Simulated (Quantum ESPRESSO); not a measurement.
# Bands by layer and vacuum level of monolayer SnO, strain -1 %

Wanted: the bands by layer, the work function or ionisation potential, and valence spectra of monolayer SnO, strain -1 %. Spin–orbit coupling is left out of the bands unless a step names it.

Main program and level: Quantum ESPRESSO 7.5; DFT, PBEsol, plane waves, ultrasoft GBRV pseudopotentials, scalar-relativistic.

**1. Starting point**

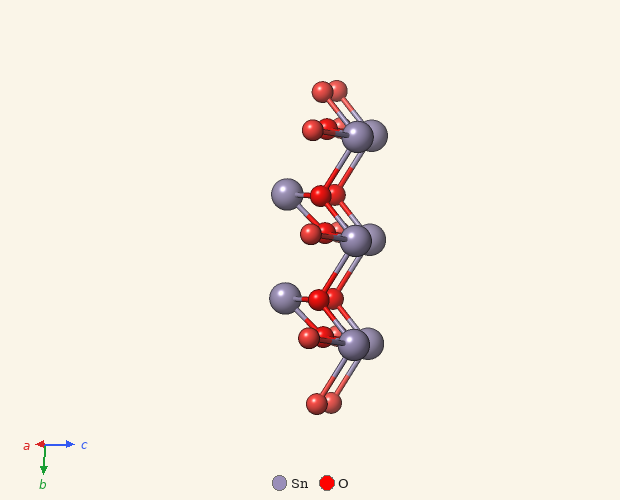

The cell as given, from the side, with the c axis across the page (tin purple, oxygen red). 1×2×1 cells are drawn. Some periodic images of atoms are drawn too.

The cell holds 4 atoms: 2 Sn and 2 O. Its edges and angles: a = 3.761 Å, b = 3.761 Å, c = 17.736 Å, α = 90.0°, β = 90.0°, γ = 82.3°. It derives from SnO. How the cell was made: sheets cut from a layered crystal; 1 sheet; biaxial strain (%): -1. Regions: L1, 1 atom (1 Sn); L2, 2 atoms (2 O); L3, 1 atom (1 Sn). Vacuum lies along c.

**2. Relaxation**

The cut or typed positions aren't at rest, and spectra shift with geometry, so the relaxation comes first. A dispersion term is on.

File relax.in:

```
&control
  calculation = 'relax'
  prefix = 'pes'
  outdir = './tmp'
  pseudo_dir = './pp'
  tprnfor = .true.
  nstep = 45
  forc_conv_thr = 0.00117
/
&system
  ibrav = 0
  nat = 4
  ntyp = 2
  ecutwfc = 40.0
  ecutrho = 200.0
  occupations = 'smearing'
  nbnd = 28
  smearing = 'fd'
  degauss = 0.00147
  vdw_corr = 'dft-d3'
  dftd3_version = 4
/
&electrons
  conv_thr = 2.4e-08
  mixing_beta = 0.3
  electron_maxstep = 120
  mixing_mode = 'local-TF'
/
&ions
/
ATOMIC_SPECIES
Sn 118.7100 sn_pbesol_v1.4.uspp.F.UPF
O 15.9990 o_pbesol_v1.2.uspp.F.UPF
CELL_PARAMETERS angstrom
 3.760645019 -0.000000000 0.000000000
 0.502892709 3.726868643 0.000000000
 0.000000000 0.000000000 17.735520000
ATOMIC_POSITIONS crystal
Sn 0.000000000 0.000000000 0.577119814
O 0.930000000 0.570000000 0.501880971
O 0.570000000 0.930000000 0.501880971
Sn 0.559000000 0.559000000 0.422880186
K_POINTS automatic
6 6 1 0 0 0
```

On the command line:

```sh
> OMP_NUM_THREADS=1 mpirun -n 4 pw.x -nk 4 -in relax.in > relax.out
```

Output:

```text
Program PWSCF v.7.5 starts

     This program is part of the open-source Quantum ESPRESSO suite
     for quantum simulation of materials; please cite
         "P. Giannozzi et al., J. Phys.:Condens. Matter 21 395502 (2009);
         "P. Giannozzi et al., J. Phys.:Condens. Matter 29 465901 (2017);
         "P. Giannozzi et al., J. Chem. Phys. 152 154105 (2020);
          URL
     in publications or presentations arising from this work. More details at

     Parallel version (MPI & OpenMP), running on       4 processor cores
     Number of MPI processes:                 4
     Threads/MPI process:                     1

     MPI processes distributed on     1 nodes
     162636 MiB available memory on the printing compute node when the environment starts

     Current dimensions of program PWSCF are:
     Max number of different atomic species (ntypx) = 10
     Max number of k-points (npk) =  40000
     Max angular momentum in pseudopotentials (lmaxx) =  4

     K-points division:     npool     =       4
     Subspace diagonalization in iterative solution of the eigenvalue problem:
     a serial algorithm will be used

     G-vector sticks info
     --------------------
     sticks:   dense  smooth     PW     G-vecs:    dense   smooth      PW
     Sum         785     643    189                79979    57349    9381

     Using Slab Decomposition

     bravais-lattice index     =            0
     lattice parameter (alat)  =       7.1066  a.u.
     unit-cell volume          =    1677.4398 (a.u.)^3
     number of atoms/cell      =            4
     number of atomic types    =            2
     number of electrons       =        40.00
     number of Kohn-Sham states=           28
     kinetic-energy cutoff     =      40.0000  Ry
     charge density cutoff     =     200.0000  Ry
     scf convergence threshold =      2.4E-08
     mixing beta               =       0.3000
     number of iterations used =            8  local-TF  mixing
     energy convergence thresh.=      1.0E-04
     force convergence thresh. =      1.2E-03
     Exchange-correlation= SLA  PW   PSX  PSC
                           (   1   4  10   8   0   0   0)
     nstep                     =           45

     celldm(1)=   7.106589  celldm(2)=   0.000000  celldm(3)=   0.000000
     celldm(4)=   0.000000  celldm(5)=   0.000000  celldm(6)=   0.000000

     crystal axes: (cart. coord. in units of alat)
               a(1) = (   1.000000  -0.000000   0.000000 )
               a(2) = (   0.133725   0.991018   0.000000 )
               a(3) = (   0.000000   0.000000   4.716085 )

     reciprocal axes: (cart. coord. in units 2 pi/alat)
               b(1) = (  1.000000 -0.134937  0.000000 )
               b(2) = (  0.000000  1.009063 -0.000000 )
               b(3) = ( -0.000000  0.000000  0.212040 )

     PseudoPot. # 1 for Sn read from file:
     ./pp/sn_pbesol_v1.4.uspp.F.UPF
     Pseudo is Ultrasoft + core correction, Zval = 14.0
     Generated by new atomic code, or converted to UPF format
     Using radial grid of  891 points,  6 beta functions with:
                l(1) =   0
                l(2) =   0
                l(3) =   1
                l(4) =   1
                l(5) =   2
                l(6) =   2
     Q(r) pseudized with  8 coefficients,  rinner =    1.350   1.350   1.350
                                                       1.350   1.350

     PseudoPot. # 2 for O  read from file:
     ./pp/o_pbesol_v1.2.uspp.F.UPF
     Pseudo is Ultrasoft + core correction, Zval =  6.0
     Generated by new atomic code, or converted to UPF format
     Using radial grid of  737 points,  5 beta functions with:
                l(1) =   0
                l(2) =   0
                l(3) =   1
                l(4) =   1
                l(5) =   2
     Q(r) pseudized with  8 coefficients,  rinner =    0.900   0.900   0.900
                                                       0.900   0.900

     atomic species   valence    mass     pseudopotential
     Sn               14.00   118.71000     Sn( 1.00)
     O                 6.00    15.99900     O ( 1.00)

     No symmetry found

   Cartesian axes

     site n.     atom                  positions (alat units)
         1        Sn     tau(   1) = (   0.0000000   0.0000000   2.7217459  )
         2        O      tau(   2) = (   1.0062233   0.5648805   2.3669131  )
         3        O      tau(   3) = (   0.6943644   0.9216472   2.3669131  )
         4        Sn     tau(   4) = (   0.6337523   0.5539793   1.9943387  )

     --------------------------------------------
     DFT-D3 Dispersion Correction (3-body terms):
     --------------------------------------------
       Reference C6 values for interpolation:

         atom   Coordination number   C6
         O          0.000            31.01
         O          0.993            25.63
         O          1.989            20.74
         Sn         0.000          1255.14
         Sn         0.951          1084.09
         Sn         1.950          1010.83
         Sn         2.926           818.29
         Sn         3.912           672.20

       Values used:

         atom   Coordination number  R0_AB[au]  C6      C8
         Sn         4.170            3.957    672.57  84414.69
         O          2.964            2.345     20.74    418.58
         O          2.964            2.345     20.74    418.58
         Sn         3.641            3.957    692.53  86919.64

         Molecular C6 ( Ry / a.u.^6 ) =      3696.65

     number of k points=    20  Fermi-Dirac smearing, width (Ry)=  0.0015
                       cart. coord. in units 2pi/alat
        k(    1) = (   0.0000000   0.0000000   0.0000000), wk =   0.0555556
        k(    2) = (   0.0000000   0.1681772   0.0000000), wk =   0.1111111
        k(    3) = (   0.0000000   0.3363543   0.0000000), wk =   0.1111111
        k(    4) = (   0.0000000  -0.5045315   0.0000000), wk =   0.0555556
        k(    5) = (   0.1666667  -0.0224895   0.0000000), wk =   0.1111111
        k(    6) = (   0.1666667   0.1456876   0.0000000), wk =   0.1111111
        k(    7) = (   0.1666667   0.3138648   0.0000000), wk =   0.1111111
        k(    8) = (   0.1666667  -0.5270210   0.0000000), wk =   0.1111111
        k(    9) = (   0.1666667  -0.3588438   0.0000000), wk =   0.1111111
        k(   10) = (   0.1666667  -0.1906667   0.0000000), wk =   0.1111111
        k(   11) = (   0.3333333  -0.0449790   0.0000000), wk =   0.1111111
        k(   12) = (   0.3333333   0.1231981   0.0000000), wk =   0.1111111
        k(   13) = (   0.3333333   0.2913753   0.0000000), wk =   0.1111111
[...]
O                0.5141042942        1.0136945513        0.5007311607
Sn               0.5232727242        0.5232721910        0.4349850514

     XML data file
     NEW-OLD atomic charge density approx. for the potential

[...]
per-process dynamical memory:    99.8 Mb

     Self-consistent Calculation

[...]
End of self-consistent calculation

[...]
k = 0.1667 0.3139 0.0000 (  7169 PWs)   bands (ev):

[...]
k = 0.1667-0.1907 0.0000 (  7149 PWs)   bands (ev):

[...]
k = 0.3333-0.0450 0.0000 (  7159 PWs)   bands (ev):

[...]
k = 0.3333 0.1232 0.0000 (  7169 PWs)   bands (ev):

[...]
k = 0.3333 0.2914 0.0000 (  7185 PWs)   bands (ev):

[...]
k = 0.3333-0.5495 0.0000 (  7187 PWs)   bands (ev):

[...]
k = 0.3333-0.3813 0.0000 (  7172 PWs)   bands (ev):

[...]
k = 0.3333-0.2132 0.0000 (  7164 PWs)   bands (ev):

[...]
k =-0.5000 0.0675 0.0000 (  7160 PWs)   bands (ev):

[...]
k =-0.5000 0.2356 0.0000 (  7157 PWs)   bands (ev):

[...]
k =-0.5000 0.4038 0.0000 (  7187 PWs)   bands (ev):

[...]
k =-0.5000-0.4371 0.0000 (  7200 PWs)   bands (ev):

[...]
4.8707   5.1801   6.0242   6.3073

     the Fermi energy is    -0.4061 ev

!    total energy              =    -382.35246384 Ry
[...]
smearing contrib. (-TS)   =       0.00000000 Ry
     internal energy E=F+TS    =    -382.35246384 Ry

     The total energy is F=E-TS. E is the sum of the following terms:
     one-electron contribution =   -1531.10666129 Ry
     hartree contribution      =     779.49406267 Ry
     xc contribution           =     -99.59216081 Ry
     ewald contribution        =     468.88525874 Ry
     DFT-D3 Dispersion         =      -0.03296315 Ry

     convergence has been achieved in   9 iterations

[...]
Forces acting on atoms (cartesian axes, Ry/au):

     atom    1 type  1   force =     0.00522539    0.00456739    0.00546212
     atom    2 type  2   force =     0.00573655   -0.00398711    0.00441891
     atom    3 type  2   force =    -0.00318395    0.00621810    0.00441863
     atom    4 type  1   force =    -0.00777799   -0.00679838   -0.01429966

     Total force =     0.022932     Total SCF correction =     0.000131
     Energy error            =      9.7E-04 Ry
     Gradient error          =      1.4E-02 Ry/Bohr

     number of scf cycles    =   8
     number of bfgs steps    =   7

     energy             old  =    -382.3514904147 Ry
     energy             new  =    -382.3524638356 Ry

     CASE: energy            _new < energy            _old

     new trust radius        =       0.0512731339 bohr
     new conv_thr            =       0.0000000023 Ry

ATOMIC_POSITIONS (crystal)
Sn               0.0092253401        0.0092257084        0.5675108542
O                1.0148910034        0.5161286963        0.5008878948
O                0.5161285643        1.0148909356        0.5008878781
Sn               0.5187550922        0.5187546597        0.4344753149

     XML data file
     NEW-OLD atomic charge density approx. for the potential

[...]
per-process dynamical memory:    99.8 Mb

     Self-consistent Calculation

[...]
total energy              =    -382.35308481 Ry
     estimated scf accuracy    <       0.00007626 Ry

     iteration #  3     ecut=    40.00 Ry     beta= 0.30
     Davidson diagonalization with overlap
     ethr =  1.91E-07,  avg # of iterations =  2.0

     negative rho (up, down):  2.990E-04 0.000E+00

     total cpu time spent up to now is      218.7 secs

     total energy              =    -382.35309036 Ry
     estimated scf accuracy    <       0.00000974 Ry

     iteration #  4     ecut=    40.00 Ry     beta= 0.30
     Davidson diagonalization with overlap
     ethr =  2.43E-08,  avg # of iterations =  2.0

     negative rho (up, down):  2.973E-04 0.000E+00

     total cpu time spent up to now is      220.4 secs

     total energy              =    -382.35309143 Ry
     estimated scf accuracy    <       0.00000257 Ry

     iteration #  5     ecut=    40.00 Ry     beta= 0.30
     Davidson diagonalization with overlap
     ethr =  6.43E-09,  avg # of iterations =  2.2

     negative rho (up, down):  2.821E-04 0.000E+00

     total cpu time spent up to now is      222.1 secs

     total energy              =    -382.35309155 Ry
     estimated scf accuracy    <       0.00000144 Ry

     iteration #  6     ecut=    40.00 Ry     beta= 0.30
     Davidson diagonalization with overlap
     ethr =  3.59E-09,  avg # of iterations =  2.0

     negative rho (up, down):  2.748E-04 0.000E+00

     total cpu time spent up to now is      223.8 secs

     total energy              =    -382.35309174 Ry
     estimated scf accuracy    <       0.00000030 Ry

     iteration #  7     ecut=    40.00 Ry     beta= 0.30
     Davidson diagonalization with overlap
     ethr =  7.41E-10,  avg # of iterations =  2.4

     negative rho (up, down):  2.436E-04 0.000E+00

     total cpu time spent up to now is      225.6 secs

     total energy              =    -382.35309179 Ry
     estimated scf accuracy    <       0.00000016 Ry

     iteration #  8     ecut=    40.00 Ry     beta= 0.30
     Davidson diagonalization with overlap
     ethr =  3.92E-10,  avg # of iterations =  2.0

     negative rho (up, down):  2.331E-04 0.000E+00

     total cpu time spent up to now is      227.3 secs

     total energy              =    -382.35309188 Ry
     estimated scf accuracy    <       0.00000002 Ry

     iteration #  9     ecut=    40.00 Ry     beta= 0.30
     Davidson diagonalization with overlap
     ethr =  5.24E-11,  avg # of iterations =  4.0

     negative rho (up, down):  2.258E-04 0.000E+00

     total cpu time spent up to now is      229.3 secs

     total energy              =    -382.35309191 Ry
     estimated scf accuracy    <          9.0E-09 Ry

     iteration # 10     ecut=    40.00 Ry     beta= 0.30
     Davidson diagonalization with overlap
     ethr =  2.26E-11,  avg # of iterations =  2.0

     negative rho (up, down):  2.181E-04 0.000E+00

     total cpu time spent up to now is      230.7 secs

     End of self-consistent calculation

          k = 0.0000 0.0000 0.0000 (  7165 PWs)   bands (ev):

[...]
3.9527   4.6357   4.9785   5.8915

          k = 0.0000 0.1682 0.0000 (  7154 PWs)   bands (ev):

[...]
4.2735   4.6093   4.6760   5.3600

          k = 0.0000 0.3364 0.0000 (  7159 PWs)   bands (ev):

[...]
4.9279   5.1524   5.2143   6.1492

          k = 0.0000-0.5045 0.0000 (  7160 PWs)   bands (ev):

[...]
5.6812   5.7420   6.2419   6.2615

          k = 0.1667-0.0225 0.0000 (  7154 PWs)   bands (ev):

[...]
-21.5420 -21.5271 -20.1597 -17.6356  -8.6365  -6.4146  -6.1943  -5.7339
    -4.0033  -3.8653  -2.5030  -1.5660   2.1653   2.3307   3.0750   4.0044
     4.2735   4.6093   4.6760   5.3600

          k = 0.1667 0.1457 0.0000 (  7155 PWs)   bands (ev):

   -22.0540 -21.7939 -21.6805 -21.6551 -21.6313 -21.6055 -21.5655 -21.5434
   -21.5400 -21.5237 -19.9778 -17.6776  -8.5994  -6.7948  -6.6537  -5.5897
    -4.1238  -3.6752  -2.0567  -1.6161   2.6433   2.7125   3.2925   4.0564
     4.2580   4.4861   4.5175   5.4351

          k = 0.1667 0.3139 0.0000 (  7169 PWs)   bands (ev):

   -22.0274 -21.9355 -21.6680 -21.6390 -21.6274 -21.6176 -21.5535 -21.5436
   -21.5303 -21.5157 -19.4692 -18.0079  -8.4228  -7.7380  -6.5705  -4.9991
    -4.7556  -3.1692  -2.2483  -1.7234   2.2213   2.5344   3.8474   3.9449
     4.5920   5.1158   5.2733   5.5196

          k = 0.1667-0.5270 0.0000 (  7157 PWs)   bands (ev):
```

It took 5.4 min on 4 MPI ranks of Arm Neoverse V2, shared host.

Step by step:

```csv
step,energy less that of the first step (eV),largest force (eV/Å)
1,0.0000,9.4686
2,-2.5342,3.2960
3,-3.3587,2.1024
4,-3.5268,1.0976
5,-3.5699,0.6737
6,-3.6068,0.6338
7,-3.6288,0.6494
8,-3.6420,0.4536
9,-3.6506,0.1959
10,-3.6538,0.1303
11,-3.6545,0.0912
12,-3.6550,0.0642
13,-3.6554,0.0503
14,-3.6557,0.0270
```

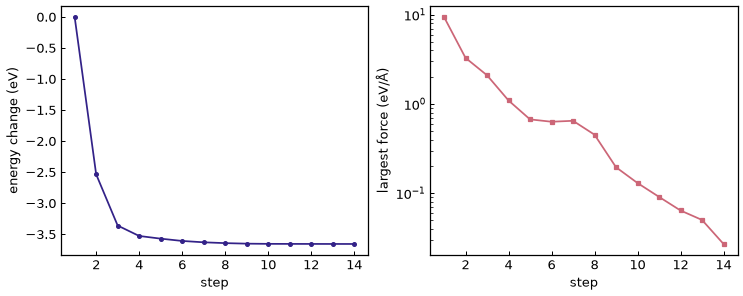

Energy and largest force along the relaxation.

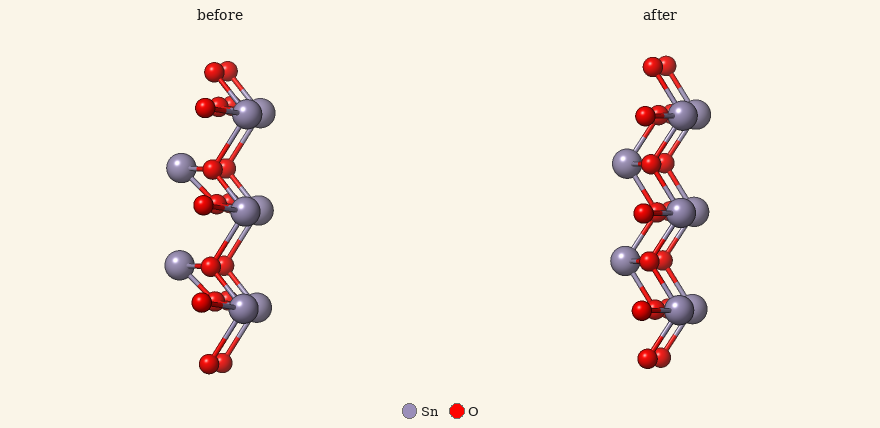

Before and after, at one scale.

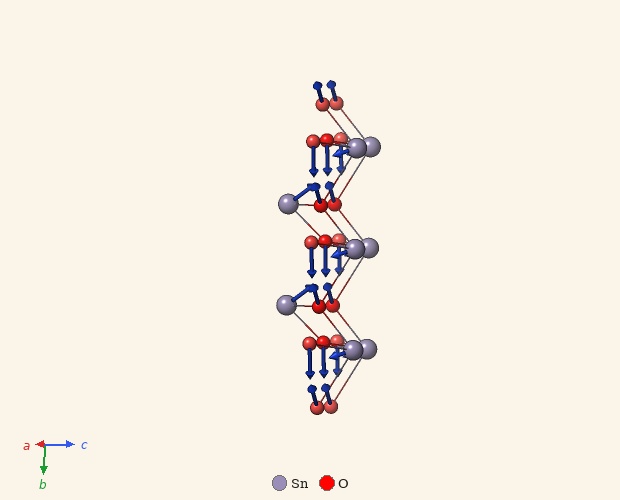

Displacements in the relaxation, exaggerated; the longest in the cell stands for 0.36 Å. 1×2×1 cells are drawn. Some periodic images of atoms are drawn too.

The atoms that moved most (Å):

```csv
atom,dx,dy,dz,length
O2,0.292,-0.207,-0.017,0.358
O3,-0.166,0.317,-0.017,0.358
Sn4,-0.189,-0.165,0.199,0.320
Sn1,0.063,0.055,-0.165,0.185
```

The relaxed structure:

```xyz
4
Lattice="3.7606 0.0000 0.0000 0.5029 3.7269 0.0000 0.0000 0.0000 17.7355" Properties=species:S:1:pos:R:3
Sn    0.0626    0.0548   10.0708
O     4.0758    1.9176    8.8841
O     2.4454    3.7828    8.8841
Sn    2.1948    1.9185    7.6989
```

This step gave:

* free energy: -5202.1839 eV
* Fermi energy: -0.3853 eV
* gap on the k-mesh: 2.562 eV

The relaxation ends 914 meV an atom lower, with a largest force of 0.027 eV/Å.

(Continued in part 2 of 4.)

[Logs are printed without paths, hosts, clocks, repeated set-up lines and the standing remarks that a program may print on its own settings, such as how far it seeks lower states.]

[Hosts, paths, dates, database ids (printed as entryN), source tags and the programs' standing remarks are cut or masked in the printed files.]

[Maps of the electrostatic potential energy from the unnamed code leave out the sawtooth potential of an applied field or a dipole correction, so their vacuum need not be flat; work functions include it.]
